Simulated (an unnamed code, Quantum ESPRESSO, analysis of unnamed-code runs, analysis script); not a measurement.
**Where Li_i (8-fold void) puts its levels in Li2O (Fm-3m) (Quantum ESPRESSO)**

At which Fermi levels does Li_i (8-fold void) in Li2O (Fm-3m) change its charge? Model: a cell of 81 host atoms with 1 Li put in.

Program: Quantum ESPRESSO 7.5. Level of theory: Quantum ESPRESSO plane-wave DFT, PBEsol, GBRV 1.5 PBEsol potentials. Results are calculated unless marked as measured.

## 1. The starting structure

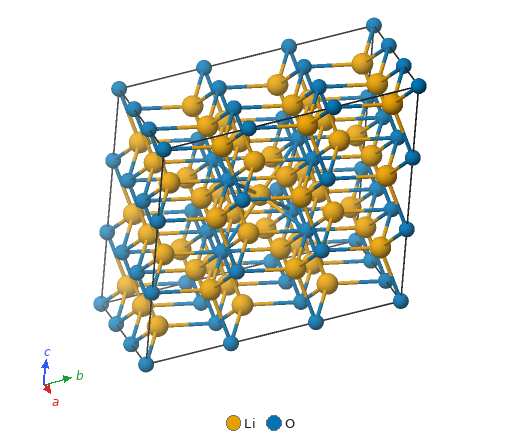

Start, viewed slightly off an axis; lithium orange, oxygen blue. Some periodic images of atoms are drawn too.

The cell holds 82 atoms: 55 Li and 27 O. Cell: a = 9.719 Å, b = 9.719 Å, c = 9.719 Å, α = 60.0°, β = 60.0°, γ = 60.0°. It derives from Li2O (space group Fm-3m). Nearest the centre at fractional (0.167, 0.833, 0.833): Li82 at 0.00 Å, Li16 at 1.98 Å, Li22 at 1.98 Å, Li26 at 1.98 Å, Li53 at 1.98 Å, Li25 at 1.98 Å, Li8 at 1.98 Å, Li20 at 1.98 Å.

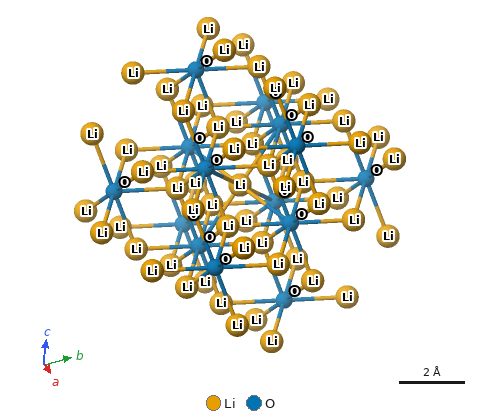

The atoms within 5 Å of the centre.

As a file:

```xyz
82
Lattice="0.0000 6.8726 6.8726 6.8726 0.0000 6.8726 6.8726 6.8726 0.0000" Properties=species:S:1:pos:R:3 pbc="T T T"
Li    3.4363    3.4363    3.4363
Li    1.1454    1.1454    1.1454
O     0.0000    0.0000    0.0000
Li    5.7272    5.7272    3.4363
Li    3.4363    3.4363    1.1454
O     2.2909    2.2909    0.0000
Li    8.0180    8.0180    3.4363
Li    5.7272    5.7272    1.1454
O     4.5817    4.5817    0.0000
Li    5.7272    3.4363    5.7272
Li    3.4363    1.1454    3.4363
O     2.2909    0.0000    2.2909
Li    8.0180    5.7272    5.7272
Li    5.7272    3.4363    3.4363
O     4.5817    2.2909    2.2909
Li   10.3089    8.0180    5.7272
Li    8.0180    5.7272    3.4363
O     6.8726    4.5817    2.2909
Li    8.0180    3.4363    8.0180
Li    5.7272    1.1454    5.7272
O     4.5817    0.0000    4.5817
Li   10.3089    5.7272    8.0180
Li    8.0180    3.4363    5.7272
O     6.8726    2.2909    4.5817
Li   12.5997    8.0180    8.0180
Li   10.3089    5.7272    5.7272
O     9.1634    4.5817    4.5817
Li    3.4363    5.7272    5.7272
Li    1.1454    3.4363    3.4363
O     0.0000    2.2909    2.2909
Li    5.7272    8.0180    5.7272
Li    3.4363    5.7272    3.4363
O     2.2909    4.5817    2.2909
Li    8.0180   10.3089    5.7272
Li    5.7272    8.0180    3.4363
O     4.5817    6.8726    2.2909
Li    5.7272    5.7272    8.0180
Li    3.4363    3.4363    5.7272
O     2.2909    2.2909    4.5817
Li    8.0180    8.0180    8.0180
Li    5.7272    5.7272    5.7272
O     4.5817    4.5817    4.5817
Li   10.3089   10.3089    8.0180
Li    8.0180    8.0180    5.7272
O     6.8726    6.8726    4.5817
Li    8.0180    5.7272   10.3089
Li    5.7272    3.4363    8.0180
O     4.5817    2.2909    6.8726
Li   10.3089    8.0180   10.3089
Li    8.0180    5.7272    8.0180
O     6.8726    4.5817    6.8726
Li   12.5997   10.3089   10.3089
Li   10.3089    8.0180    8.0180
O     9.1634    6.8726    6.8726
Li    3.4363    8.0180    8.0180
Li    1.1454    5.7272    5.7272
O     0.0000    4.5817    4.5817
Li    5.7272   10.3089    8.0180
Li    3.4363    8.0180    5.7272
O     2.2909    6.8726    4.5817
Li    8.0180   12.5997    8.0180
Li    5.7272   10.3089    5.7272
O     4.5817    9.1634    4.5817
Li    5.7272    8.0180   10.3089
Li    3.4363    5.7272    8.0180
O     2.2909    4.5817    6.8726
Li    8.0180   10.3089   10.3089
Li    5.7272    8.0180    8.0180
O     4.5817    6.8726    6.8726
Li   10.3089   12.5997   10.3089
Li    8.0180   10.3089    8.0180
O     6.8726    9.1634    6.8726
Li    8.0180    8.0180   12.5997
Li    5.7272    5.7272   10.3089
O     4.5817    4.5817    9.1634
Li   10.3089   10.3089   12.5997
Li    8.0180    8.0180   10.3089
O     6.8726    6.8726    9.1634
Li   12.5997   12.5997   12.5997
Li   10.3089   10.3089   10.3089
O     9.1634    9.1634    9.1634
Li   11.4543    6.8726    6.8726
```

Screening for the image-charge correction: ε∞ = 2.94, ε0 = 7.43, from a response run on this crystal (DFPT, PBEsol, ph.x of Quantum ESPRESSO) at that run's own cell.

The cell's shortest repeat is 9.7 Å.

## 2. Quantum ESPRESSO: the charge states

Each charge needs its own total energy at its own relaxed structure. Quantum ESPRESSO starts from the structures that the unnamed code relaxed in the same cell. A uniform background keeps charged cells neutral.

Method: Quantum ESPRESSO plane-wave DFT, PBEsol, GBRV 1.5 PBEsol potentials. One state in full; the table below says how the others differ.

pw.in reads:

```
&CONTROL
  calculation = 'relax'
  prefix = 'pwscf'
  outdir = './tmp'
  pseudo_dir = './pseudo'
  tprnfor = .true.
  disk_io = 'low'
  nstep = 70
  forc_conv_thr = 0.00078
  etot_conv_thr = 0.0001
/
&SYSTEM
  ibrav = 0
  nat = 82
  ntyp = 2
  ecutwfc = 40
  ecutrho = 324
  nbnd = 168
  occupations = 'smearing'
  smearing = 'fd'
  degauss = 0.00073499
  tot_charge = -1
  nosym = .true.
/
&ELECTRONS
  conv_thr = 8d-08
  electron_maxstep = 100
  mixing_beta = 0.5
/
&IONS
  ion_dynamics = 'bfgs'
/
ATOMIC_SPECIES
Li     6.9400 li_pbesol_v1.4.uspp.F.UPF
O     15.9990 o_pbesol_v1.2.uspp.F.UPF
CELL_PARAMETERS angstrom
   0.0000000000    6.8725859232    6.8725859232
   6.8725859232    0.0000000000    6.8725859232
   6.8725859232    6.8725859232    0.0000000000
ATOMIC_POSITIONS crystal
Li     0.2488825267    0.2487175989    0.2523002992
Li     0.0829176267    0.0859068994    0.0831080338
[... 5 atom lines left out ...]
Li     0.0797070073    0.1021756622    0.7400870490
[... 7 atom lines left out ...]
Li     0.2590852883    0.5651476928    0.9198321591
[... 3 atom lines left out ...]
Li     0.0734245695    0.7468524814    0.1017160805
O      0.0100613701    0.6712602650   -0.0085951538
Li     0.2530374780    0.9262713323    0.5647311020
[... 2 atom lines left out ...]
Li     0.2556980888    0.9229352778    0.9225353829
Li     0.0772588729    0.7443402406    0.7440741955
[... 9 atom lines left out ...]
O      0.3285394672   -0.0102699240    0.6750892663
[... 11 atom lines left out ...]
O      0.3229266636    0.6752775994   -0.0045028375
[... 4 atom lines left out ...]
Li     0.4350789207    0.7402389063    0.7465832472
[... 25 atom lines left out ...]
Li     0.8980378962    0.9202774092    0.9258349830
[... 2 atom lines left out ...]
Li     0.1668186223    0.8340706094    0.8333494855
K_POINTS crystal
1
0.25 0.25 0.25 1.0
```

pp_potential.in reads:

```
&INPUTPP
  prefix = 'pwscf'
  outdir = './tmp'
  filplot = 'potential.dat'
  plot_num = 11
/
&PLOT
  nfile = 1
  filepp(1) = 'potential.dat'
  iflag = 3
  output_format = 6
  fileout = 'potential.cube'
/
```

Command:

```
$ OMP_NUM_THREADS=1 mpirun -n 4 pw.x -in pw.in > pw.out
$ OMP_NUM_THREADS=1 mpirun -n 4 pp.x -in pp_potential.in > pp_potential.out
```

The log of the run:

```text
[shortened: banners, details of potentials and solvers, and blank lines are left out]
     one sub-group per band group will be used
     scalapack distributed-memory algorithm (size of sub-group:  2*  2 procs)
     bravais-lattice index     =            0
     lattice parameter (alat)  =      18.3668  a.u.
     unit-cell volume          =    4381.1400 (a.u.)^3
     number of atoms/cell      =           82
     number of atomic types    =            2
     number of electrons       =       328.00
     number of Kohn-Sham states=          168
     kinetic-energy cutoff     =      40.0000  Ry
     charge density cutoff     =     324.0000  Ry
     scf convergence threshold =      8.0E-08
     mixing beta               =       0.5000
     number of iterations used =            8  plain     mixing
     energy convergence thresh.=      1.0E-04
     force convergence thresh. =      7.8E-04
     Exchange-correlation= SLA  PW   PSX  PSC
                           (   1   4  10   8   0   0   0)
     nstep                     =           70
     crystal axes: (cart. coord. in units of alat)
               a(1) = (   0.000000   0.707107   0.707107 )
               a(2) = (   0.707107   0.000000   0.707107 )
               a(3) = (   0.707107   0.707107   0.000000 )
     PseudoPot. # 1 for Li read from file:
     li_pbesol_v1.4.uspp.F.UPF
     Pseudo is Ultrasoft, Zval =  3.0
     PseudoPot. # 2 for O  read from file:
     o_pbesol_v1.2.uspp.F.UPF
     Pseudo is Ultrasoft + core correction, Zval =  6.0
[...]
atomic species   valence    mass     pseudopotential
     Li                3.00     6.94000     Li( 1.00)
     O                 6.00    15.99900     O ( 1.00)
     No symmetry found
     site n.     atom                  positions (alat units)
         1        Li     tau(   1) = (   0.3542732   0.3543898   0.3518564  )
[...]
number of k points=     1  Fermi-Dirac smearing, width (Ry)=  0.0007
                       cart. coord. in units 2pi/alat
        k(    1) = (   0.1767767   0.1767767   0.1767767), wk =   2.0000000
     Dense  grid:   431263 G-vectors     FFT dimensions: ( 108, 108, 108)
     Smooth grid:   149509 G-vectors     FFT dimensions: (  75,  75,  75)
     starting charge     302.2055, renormalised to     328.0000
     Self-consistent Calculation
     iteration #  1     ecut=    40.00 Ry     beta= 0.50
     total energy              =   -1666.96208191 Ry
     estimated scf accuracy    <       2.78605420 Ry
     iteration #  2     ecut=    40.00 Ry     beta= 0.50
[...]
total energy              =   -1666.76148473 Ry
     estimated scf accuracy    <       0.00000025 Ry
     iteration # 14     ecut=    40.00 Ry     beta= 0.50
[...]
k = 0.1768 0.1768 0.1768 ( 18717 PWs)   bands (ev):
   -40.8846 -39.3910 -39.3631 -39.3603 -39.3576 -39.3475 -39.3440 -39.2908
[...]
the Fermi energy is     8.2977 ev
!    total energy              =   -1666.76148481 Ry
     estimated scf accuracy    <       0.00000004 Ry
[...]
convergence has been achieved in  14 iterations
     Forces acting on atoms (cartesian axes, Ry/au):
     atom    1 type  1   force =     0.00010155   -0.00002188   -0.00001804
[...]
Total force =     0.001919     Total SCF correction =     0.000207
[...]
bfgs converged in   1 scf cycles and   0 bfgs steps
[...]
End of BFGS Geometry Optimization
     Final energy             =   -1666.7614848093 Ry
[...]
ATOMIC_POSITIONS (crystal)
Li               0.2488825267        0.2487175989        0.2523002992
[...]
JOB DONE.
```

Wall time 65 s (4 MPI ranks of Intel Xeon Platinum 8488C (Sapphire Rapids), shared host); peak memory 1.6 GiB.

The runs, on 4 MPI ranks of Intel Xeon Platinum 8488C (Sapphire Rapids), shared host:

| charge | moment held (μB) | k-points | occupations | outcome | force calls | largest force component (eV/Å) | time |
| --- | --- | --- | --- | --- | --- | --- | --- |
| −1 | no spin | one point at (¼, ¼, ¼) | 0.01 eV wide | converged | 1 | 0.020 | 65 s |
| +1 | no spin | one point at (¼, ¼, ¼) | fixed | converged | 1 | 0.013 | 51 s |
| 0 | 1 | one point at (¼, ¼, ¼) | fixed | converged | 1 | 0.018 | 2.2 min |

## 3. Corrections and levels

A charged cell interacts with its periodic copies and the background. The energy of a point charge, screened by the host's static dielectric constant, removes the leading part. The potential at far atoms (Gaussian weight of 0.7 Å), less the host's and less the model's, gives a shift, which enters times the charge.

The host is the defect-free supercell at the same k-points; band edges come from the unit cell, dense mesh. Chemical potentials: Li (bcc) and O (O2 molecule), in the same program.

Quantum ESPRESSO, by state, in eV:

| charge | moment (μB) | energy over the host, electrons at the valence top | point-charge term | shift at far sites | its spread | correction |
| --- | --- | --- | --- | --- | --- | --- |
| −1 | 0 | -186.293 | 0.323 | 0.210 | 0.051 | 0.113 |
| +1 | 0 | -197.334 | 0.323 | 0.016 | 0.040 | 0.339 |
| 0 | 1 | -191.820 | 0.000 | 0.114 | 0.036 | 0.000 |

Potentials at atomic sites for charge −1, some of the atoms:

| atom | distance from the model charge, at the starting site (Å) | potential less the host's (eV) | point-charge model (eV) |
| --- | --- | --- | --- |
| Li26 | 2.124 | -0.238 | 0.295 |
| Li22 | 2.132 | -0.189 | 0.291 |
| O21 | 2.190 | -0.021 | 0.268 |
| Li40 | 3.808 | 0.076 | -0.049 |
| Li43 | 3.811 | 0.088 | -0.049 |
| Li4 | 3.815 | 0.089 | -0.049 |
| Li50 | 3.816 | 0.050 | -0.049 |
| Li70 | 3.817 | 0.048 | -0.050 |
| O39 | 4.003 | 0.001 | -0.061 |
| O18 | 4.007 | 0.000 | -0.061 |
| Li14 | 4.974 | 0.153 | -0.090 |
| Li7 | 4.991 | 0.115 | -0.090 |
| O60 | 5.100 | 0.068 | -0.103 |
| O63 | 5.121 | -0.012 | -0.102 |
| Li41 | 5.944 | 0.094 | -0.134 |
| Li37 | 5.947 | 0.094 | -0.134 |
| O69 | 6.870 | -0.011 | -0.154 |

Levels between the charges obtained, the lowest state of each, in eV from the valence top:

| level | corrected | uncorrected |
| --- | --- | --- |
| (+1/0) | 5.175 | 5.514 |
| (0/−1) | 5.641 | 5.528 |

Limit set by the element alone; other compounds of these elements are not counted. Chemical potentials from the elements' reference states: Li 0.00 eV, O -5.64 eV. Formation energy by charge state (Li-rich; gap 4.89 eV):

| charge | at valence top (eV) | at conduction bottom (eV) | correction included (eV) |
| --- | --- | --- | --- |
| +1 | -1.48 | 3.41 | 0.34 |
| 0 | 3.70 | 3.70 | 0.00 |
| −1 | 9.34 | 4.45 | 0.11 |

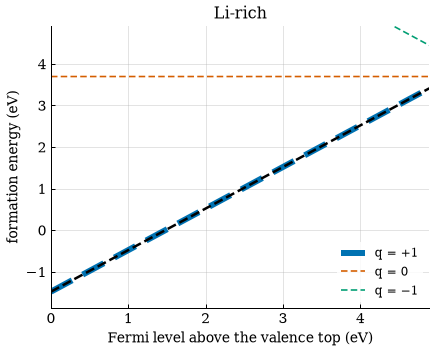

Formation energy against Fermi level; the thick line follows the lowest charge state.

Limit set by the element alone; other compounds of these elements are not counted. Chemical potentials from the elements' reference states: O 0.00 eV, Li -2.82 eV. Formation energy by charge state (O-rich; gap 4.89 eV):

| charge | at valence top (eV) | at conduction bottom (eV) | correction included (eV) |
| --- | --- | --- | --- |
| +1 | 1.34 | 6.23 | 0.34 |
| 0 | 6.52 | 6.52 | 0.00 |
| −1 | 12.16 | 7.27 | 0.11 |

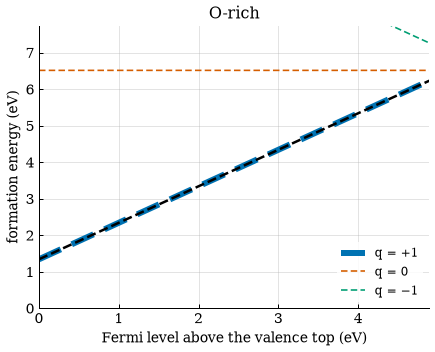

Formation energy against Fermi level; the thick line follows the lowest charge state.

## 4. What came out

```
gap of the host                                                                                            : 4.89 eV
formation energy at charge plus 1, Fermi level at the valence top, the exchanged atoms from their elements : -1.48 eV
```

In words: With Quantum ESPRESSO, Li_i (8-fold void) has no stable level inside the gap between charges −1 and +1 (the lowest state changes at (+1/0) 5.17 and (0/−1) 5.64 eV), in a gap of 4.89 eV. The largest correction, 0.339 eV at charge +1, is 0.323 eV from the point charge and 0.016 eV from the shift. Of the steps between neighbouring charges, (+1/0) (5.17 eV) and (0/−1) (5.64 eV) lie outside the gap. Where such a step puts a carrier into a host band, it costs more at these k-points than at the band edge (no band-filling term is applied), and its value means little; where the carrier stays bound, the too small gap or a large relaxation puts the step outside. At charge 0 the farther half of the atoms holds 51 % of the site moments, so the unpaired carrier is spread over the cell. At charge −1 and 0 the highest filled level, taken at these k-points, reaches the height of the host's conduction bottom or passes it, so a bound state there is at best a resonance with the band. Under Li-rich conditions the lowest formation energy of the charges run is negative for Fermi levels from 0.00 to 1.48 eV. Where the chemical potentials rest on the O2 molecule, as in the limit rich in that element, it is taken at 0 K, with no correction of the binding and no zero-point energy. Keep in mind: one k-point off the zone centre stands for the whole zone; the host was not tested for a distortion of lower energy; PBEsol makes the gap too small and tends to spread out bound carriers.

[Logs are printed without paths, hosts, clocks, repeated set-up lines and the standing remarks that a program may print on its own settings, such as how far it seeks lower states.]

[Hosts, paths, dates, database ids (printed as entryN), source tags and the programs' standing remarks are cut or masked in the printed files.]

[Where a table of states has a column of steps, it counts the stored structures, which are thinned; the runs took as many ionic steps or more.]

[For some hosts the program warned that the k-mesh of the response run may be too coarse for force constants and the static dielectric constant; such warnings are not shown here.]
